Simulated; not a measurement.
# The two refractive indices of MgTe

MgTe (space group P6₃mc, No. 186), a = 4.520 Å and c = 7.330 Å. The response was computed with PBE, for independent particles, on a mesh of 6 × 6 × 4 k-points.

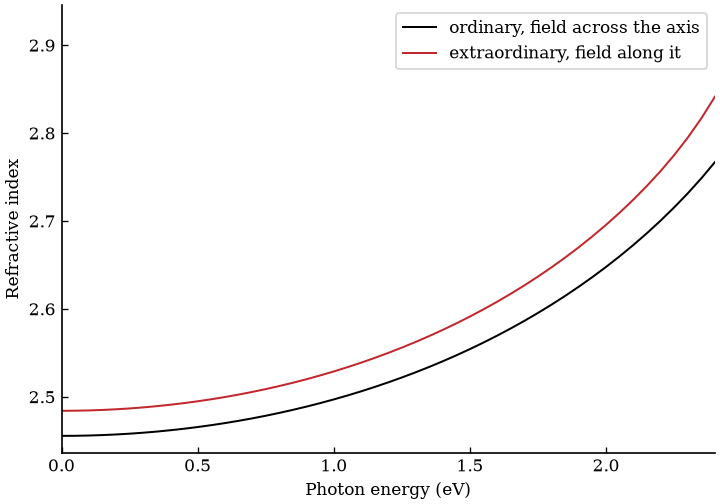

| photon energy (eV) | ordinary | extraordinary | difference |
| --- | --- | --- | --- |
| 0 | 2.456 | 2.484 | 0.028 |
| 1 | 2.497 | 2.529 | 0.032 |
| 2 | 2.648 | 2.696 | 0.048 |

In this calculation the crystal is optically positive below the gap: light polarised along the optic axis sees the higher index, and the difference far below the gap is 0.028. At 2.4 eV, just below the smallest vertical gap on the mesh of 2.56 eV, it is 0.074. Local fields are left out. They act differently on the two directions and can change the difference.

Small bumps, above all near the onset, can be left over from the k-mesh. Excitons, which would raise the index near the gap, are left out. Two errors of the gap work against each other: PBE as a rule makes it too small, and leaving out spin–orbit coupling, which is sizeable for Te, as a rule makes it too large.

The run (SCF and optical response, PBE, MgTe, 4 atoms, k-mesh 6×6×3, cutoff 420 eV, dense mesh 6×6×4) took 60 s on 4 threads of Arm Neoverse V2, shared host.
